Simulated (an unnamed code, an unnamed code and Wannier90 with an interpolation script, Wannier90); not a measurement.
## Germanium (Fd-3m, 2 atoms a cell): quasiparticle bands by Wannier interpolation

G0W0 gives levels on a mesh alone; what do the bands of Germanium (Fd-3m, 2 atoms a cell) look like between the points?

Calculated with the unnamed code; r2SCAN, Wannier functions and G0W0, plane waves, PAW.

**The experiments to reproduce.**

- Gap 0.666 eV: indirect gap (L6c-Gamma8v), PL peak corrected for 27 meV phonon; photoluminescence; 293 K; bulk crystal (Ge reference substrate) (“Electronic and optical properties of SixGe1-x-ySny alloys lattice-matched to Ge”, 2021, arxiv:2109.02782).

- Gap 0.807 eV: direct gap E0 (Gamma7c-Gamma8v); photoreflectance; 300 K; bulk crystal (Ge reference) (“Electronic and optical properties of SixGe1-x-ySny alloys lattice-matched to Ge”, 2021, arxiv:2109.02782).

- Gap 0.66 ± 0.02 eV: indirect fundamental gap from Tauc plot; diffuse reflectance, Kubelka-Munk Tauc analysis; powder (commercial 99.999% powder) (“Properties of the exotic metastable ST12 germanium allotrope”, 2017, pmc:5216117).

- Gap 0.744 eV: fundamental band gap, quoted from earlier experiments; bulk crystal (quoted in “Resonant Inelastic X-Ray Scattering at the K Edge of Ge”, 2003, arxiv:cond-mat/0311008).

- Gap 0.8 eV: direct gap at Gamma from absorption edge; near-infrared absorption; bulk crystal (double-side-polished single crystal, 15-20 um thick) (“Dramatic Changes in Thermoelectric Power of Germanium under Pressure: Printing n–p Junctions by Applied Stress”, 2017, pmc:5349603).

This is a selection; 1 further report is not listed.

**1. Starting point**

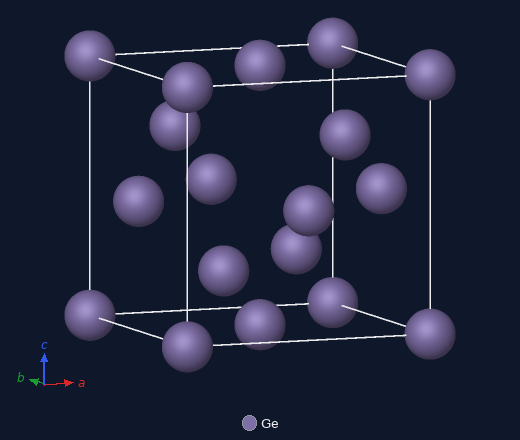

The cell as given, slightly off an axis (germanium purple). This picture shows the conventional cell, with its axes. Some periodic images of atoms are drawn too.

Structure file:

```cif
data_structure
_symmetry_space_group_name_H-M 'Fd-3m:1'
_symmetry_Int_Tables_number 227
_cell_length_a 5.6578
_cell_length_b 5.6578
_cell_length_c 5.6578
_cell_angle_alpha 90.000
_cell_angle_beta 90.000
_cell_angle_gamma 90.000
_cell_volume 181.11
loop_
_atom_site_label
_atom_site_type_symbol
_atom_site_symmetry_multiplicity
_atom_site_Wyckoff_symbol
_atom_site_fract_x
_atom_site_fract_y
_atom_site_fract_z
_atom_site_occupancy
Ge1 Ge 8 a 0.50000 0.00000 0.50000 1
```

The cell and positions come from the Crystallography Open Database and are kept as given unless a step says otherwise. The default PAW set here is soft_2. Its files were made with PBE.

**2. r2SCAN bands**

The cheap functional maps the bands first; the places of the edges decide which points the dearer methods must see.

This step: DFT, r2SCAN, plane waves, PAW.

Contents of input.yaml:

```yaml
crystal:
  lattice:
    - [0.0, 2.82891, 2.82891]
    - [2.82891, 0.0, 2.82891]
    - [2.82891, 2.82891, 0.0]
  atoms:
    - { symbol: Ge, position: [0.5, 0.5, 0.5] }
    - { symbol: Ge, position: [0.75, 0.75, 0.75] }
kpoints:
  mp_grid: { grid: [8, 8, 8] }
  band_path:
    path:
      - [[0.0, 0.0, 0.0], [0.5, 0.0, 0.5], [0.625, 0.25, 0.625]]
      - [[0.375, 0.375, 0.75], [0.0, 0.0, 0.0], [0.5, 0.5, 0.5], [0.5, 0.25, 0.75], [0.5, 0.0, 0.5]]
    npoints: 10
hamiltonian:
  xc: r2scan
scf:
  occupations: { method: fermi_dirac, width: 0.02 }
  n_extra_bands: 30
output:
  eigenvalues: true
  fatbands: true
  write_density: true
  write_potential: true
  elf: true
  volumetric_format: npy
```

On the command line:

```
$ dft run input.yaml --threads 12 --pin off --max-ram 22118MiB --backend cpu --events-out ev --progress --plain --runs-dir out
```

Numbers of over 12 decimals in the logs are rounded to 6 here.

Log:

```text
scf.n_extra_bands = 30 over 14 filled bands (N_el = 28.0): the run solves 44 bands
Engine: dft, aarch64-unknown-linux-gnu
Pseudopotentials: kind: paw
Pseudopotential: Ge, paw, valence charge 14, recommended cutoff 500 eV (meta_gga), Ge.paw
Functional definition: r2SCAN
  parameter k0 = 0.174
  parameter k1 = 0.065
  parameter a1 = 4.9479
  exchange = r2scan_x(k0 = k0, k1 = k1, a1 = a1)
  correlation = r2scan_c
Crystal: 2 atoms, lattice volume = 45.278 Å³
Basis set: ecut = 500 eV, 1139 PW (Γ), exchange–correlation on 120×120×120 points (64 copies of the dense FFT grid, shifted against one another)
Bands: 44, of which v1, the nominal top of the filled ones, is band 14 counted from 1 (13 counted from 0)
Symmetry: 48 space group operations
Space group: Fd-3m (ITA 227), of the structure as read, at distance tolerance 3.6e-5 Å
k-points: 29 of 512
Non-local potential: Ge, projectors of the file, l = 0: 2, l = 1: 2, l = 2: 3, l = 3: 1
PAW form: soft (Blöchl's): semilocal exchange-correlation on the pseudo side does not see the compensation charge
PAW frozen core: Ge, regenerated for the run's functional (the file was generated under x = pbe(κ = 0.804, μ = 0.219515), c = pbe(β = 0.066725))
PAW one-centre angular grid: Ge, 590 points (default); XC on 160 Gauss nodes
Initial density: superposition of atomic densities (neutral atoms: chi_scale 0, normalization atom), corrected by the library's trained network
Initial wavefunctions: pseudopotential atomic-orbital guess
Functional: x = r2scan, c = r2scan; τ floored in thin density (d = 2e-4 eV/Å³)
SCF iter   1: F=—  HF=-8605.794397 eV  |F-HF|=—  |Δ(HF+E_count)|=         —  Δρ=6.26e-3  dr2=5.49e-3  dr2_τ=4.61e-3  ethr=1.77e-3  ⟨swp⟩=7.0  Hψ=5091  notcnv=0  defer=478
preconditioner: auto → none  [insulator: Δε(μ)=0.391 eV  Ē_g=42.452 eV  σ=0.020 eV  W_gap=1.00  n_scr=14 (ndim 8)  ℏωp=29.2 eV  f_vac=0.075  D(μ)=0.00/eV (n_scr^D=0)  ε∞_Penn≈1.5]
SCF iter   2: F=—  HF=-8605.804332 eV  |F-HF|=—  |Δ(HF+E_count)|=   9.93e-3  Δρ=1.49e-3  dr2=4.37e-4  dr2_τ=2.01e-5  ethr=1.96e-5  ⟨swp⟩=2.0  Hψ=2078  notcnv=0  defer=706
SCF iter   3: F=—  HF=-8605.804421 eV  |F-HF|=—  |Δ(HF+E_count)|=   8.88e-5  Δρ=1.01e-3  dr2=1.34e-4  dr2_τ=1.77e-6  ethr=1.56e-6  ⟨swp⟩=2.0  Hψ=864  notcnv=0  defer=706
SCF iter   4: F=—  HF=-8605.804476 eV  |F-HF|=—  |Δ(HF+E_count)|=   5.54e-5  Δρ=2.17e-5  dr2=1.25e-7  dr2_τ=1.31e-8  ethr=4.77e-7  ⟨swp⟩=2.1  Hψ=663  notcnv=0  defer=706
SCF iter   5: F=—  HF=-8605.804477 eV  |F-HF|=—  |Δ(HF+E_count)|=   9.86e-7  Δρ=5.01e-6  dr2=4.17e-9  dr2_τ=2.31e-10  ethr=4.47e-10  ⟨swp⟩=2.0  Hψ=977  notcnv=0  defer=706
SCF iter   6: F=-8605.804477 eV  HF=-8605.804477 eV  |F-HF|=4.95e-10  |Δ(HF+E_count)|=   8.98e-9  Δρ=8.43e-7  dr2=1.15e-10  dr2_τ=3.01e-11  ethr=1.49e-11  ⟨swp⟩=7.9  Hψ=7337  notcnv=0
SCF 1 converged in 6 iterations: F = -8605.804477 eV  dr2 = 1.15e-10
[...]
NSCF: frozen V_eff on 62 k-points
SCF converged after 6 iterations
Free energy (F): -8605.804477 eV
Harris-Foulkes:  -8605.804477 eV  (|F-HF|=4.95e-10)
Internal energy: -8605.804477 eV  (E = F + TS)
E sigma→0 (E₀):  -8605.804477 eV
Entropy (-TS):   -0.000000 eV (-0.000 meV/atom)
Fermi energy:    8.603863 eV
--- Per-component energies (eV) ---
  E_band       = -317.643817
  E_kinetic    = 222.236882
  E_local      = -4944.198769  (includes V_loc(G=0)·N_el)
  E_nonlocal   = 840.136709
  E_hartree    = 2172.008325
  E_xc         = -138.311993
  E_vxc        = -135.959997  (∫ρ·V_xc dr)
  E_paw        = -4068.369431  (= ΣΔE_a)
  E_vpaw       = -651.503409  (= ΣTr[D̂ρ^β])
  E_aug_tail   = 0.000039  (compensation charges beyond the density's cutoff)
  E_vtau       = 7.627640  (kinetic-family band-sum trace: ∫τ·v_τ [+ j·A + Jᵃ·Aᵃ] dr)
  E_ewald      = -2687.134708
  E_core_change = -2.171532  (= ΣΔE_core)
  E_smearing   = -0.000000  (= −TS)
  E_closure    = -0.000000  (closes the sum)
  Σ components = -8605.804477   (vs F -8605.804477, Δ=0.00e0)
--- Band table (eV; the first three rows and the last of 29) ---
  k-point 0: bands = [... 10 lower, -4.9196, 8.3797, 8.3797, 8.3797, 8.8236, 11.1056, 11.1056, 11.1056, ... 26 higher]
  k-point 1: bands = [... 10 lower, -4.7198, 6.0476, 8.0281, 8.0281, 9.7127, 11.5774, 11.5774, 12.1754, ... 26 higher]
  k-point 2: bands = [... 10 lower, -4.1399, 3.5514, 7.4507, 7.4507, 9.3379, 12.2495, 12.2495, 14.4897, ... 26 higher]
  k-point 28: bands = [... 10 lower, -0.7278, -0.7278, 4.3263, 4.3263, 13.0817, 13.0817, 13.4439, 13.4439, ... 26 higher]
```

The job ended after 1.5 s (12 threads of Arm Neoverse V2, shared host; peak memory 0.52 GiB).

This step gave:

```yaml
filled_bands: 14
gap: 0.4439 eV
valence_top_at: Γ
conduction_bottom_at: Γ
least_direct_gap: 0.4439 eV
```

The gap is direct, at Γ.

Electronic bands along the path, in eV, zero at the top of the highest nominally filled band:

| point | band 11 | band 12 | band 13 | band 14 | band 15 | band 16 | band 17 | band 18 |
| --- | --- | --- | --- | --- | --- | --- | --- | --- |
| Γ | -13.30 | 0.00 | 0.00 | 0.00 | 0.44 | 2.73 | 2.73 | 2.73 |
| X | -9.21 | -9.21 | -3.22 | -3.22 | 0.98 | 0.98 | 10.13 | 10.13 |
| U | -9.71 | -8.59 | -4.50 | -2.76 | 1.41 | 4.43 | 7.74 | 7.84 |
| jump to K | -9.71 | -8.59 | -4.50 | -2.76 | 1.41 | 4.43 | 7.74 | 7.84 |
| Γ | -13.30 | 0.00 | 0.00 | 0.00 | 0.44 | 2.73 | 2.73 | 2.73 |
| L | -11.10 | -7.86 | -1.48 | -1.48 | 0.46 | 4.00 | 4.00 | 7.68 |
| W | -9.11 | -9.11 | -4.05 | -4.05 | 4.70 | 4.70 | 5.06 | 5.06 |
| X | -9.21 | -9.21 | -3.22 | -3.22 | 0.98 | 0.98 | 10.13 | 10.13 |

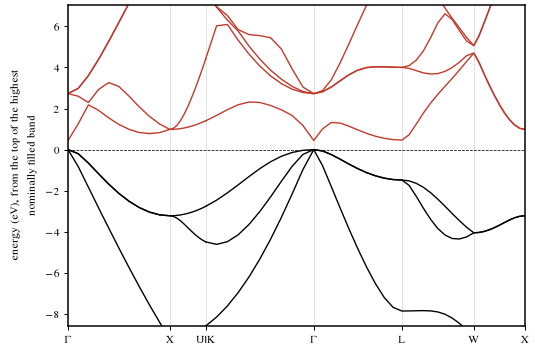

Electronic bands along the path; lines of filled and empty bands in two colours.

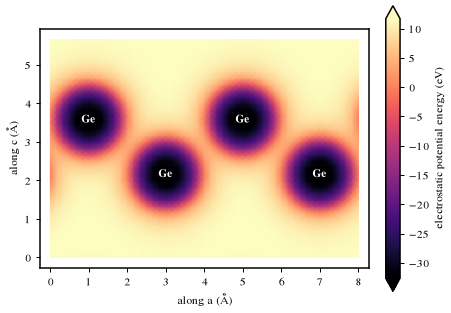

Electrostatic potential energy in the ac plane of a cell with a along [110], b along [-110] and c along [001] of the cube at fractional y = 0.000, with atoms of Ge within 0.2 Å of it. With pseudopotentials it is smooth inside the atoms' cores, unlike the true potential. The map starts off the cell's origin, so that atoms lie inside it.

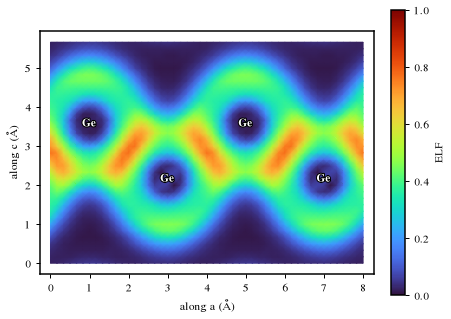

ELF in the ac plane of a cell with a along [110], b along [-110] and c along [001] of the cube at fractional y = 0.000, with atoms of Ge within 0.2 Å of it. It is the smooth field of the valence electrons, not physical close to the nuclei. The map starts off the cell's origin, so that atoms lie inside it.

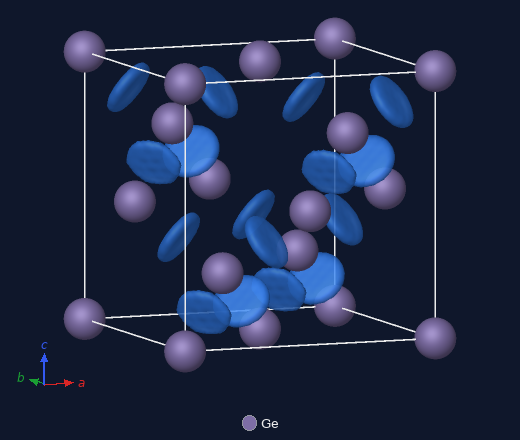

Surface of ELF = 0.69.

**3. Overlaps and projections on 16×16×16**

This step: overlaps and projections of r2SCAN states for Wannier90, plane waves, PAW.

input.yaml, the sections that differ from step 2:

```yaml
kpoints:
  mp_grid: { grid: [8, 8, 8] }
scf:
  occupations: { method: fixed }
  n_extra_bands: 30
output:
  wannier:
    kmesh: [16, 16, 16]
    projections: [{ species: Ge, l: s, shell: 4 }, { species: Ge, l: p, shell: 4 }]
    minimise: false
    seedname: w
    disentanglement: { window: [-5.07, 19.51], frozen_window: [-5.07, 11.02] }
# crystal, hamiltonian: as in step 2
```

Log:

```text
[...]
Crystal: 2 atoms, lattice volume = 45.278 Å³
Basis set: ecut = 500 eV, 1139 PW (Γ), exchange–correlation on 120×120×120 points (64 copies of the dense FFT grid, shifted against one another)
Bands: 44, of which v1, the nominal top of the filled ones, is band 14 counted from 1 (13 counted from 0)
Symmetry: 48 space group operations
[...]
k-points: 29 of 512
[...]
--- Band table (eV; the first three rows and the last of 29) ---
  k-point 0: bands = [... 10 lower, -4.9196, 8.3797, 8.3797, 8.3797, 8.8236, 11.1056, 11.1056, 11.1056, ... 26 higher]
  k-point 1: bands = [... 10 lower, -4.7198, 6.0476, 8.0281, 8.0281, 9.7127, 11.5774, 11.5774, 12.1754, ... 26 higher]
  k-point 2: bands = [... 10 lower, -4.1399, 3.5514, 7.4507, 7.4507, 9.3378, 12.2495, 12.2495, 14.4897, ... 26 higher]
  k-point 28: bands = [... 10 lower, -0.7279, -0.7279, 4.3263, 4.3263, 13.0817, 13.0817, 13.4439, 13.4439, ... 26 higher]
[key lines of the parts left out:]
SCF converged after 6 iterations
Free energy (F): -8605.804477 eV
Fermi energy:    8.379685 eV
```

Run time: 16 s. Hardware: 12 threads; peak memory 4.2 GiB; 82 s of CPU time.

(Continued in part 2 of 3.)

[Paths, hosts, dates, memory and timing lines, banners, echoed tables and standing remarks are left out of the program output.]

[Logs are printed without paths, hosts, clocks, repeated set-up lines and the standing remarks that a program may print on its own settings, such as how far it seeks lower states.]

[Runs of the session that timed out or met a known fault of the program may be left out.]

[Hosts, paths, dates, database ids (printed as entryN), source tags and the programs' standing remarks are cut or masked in the printed files.]
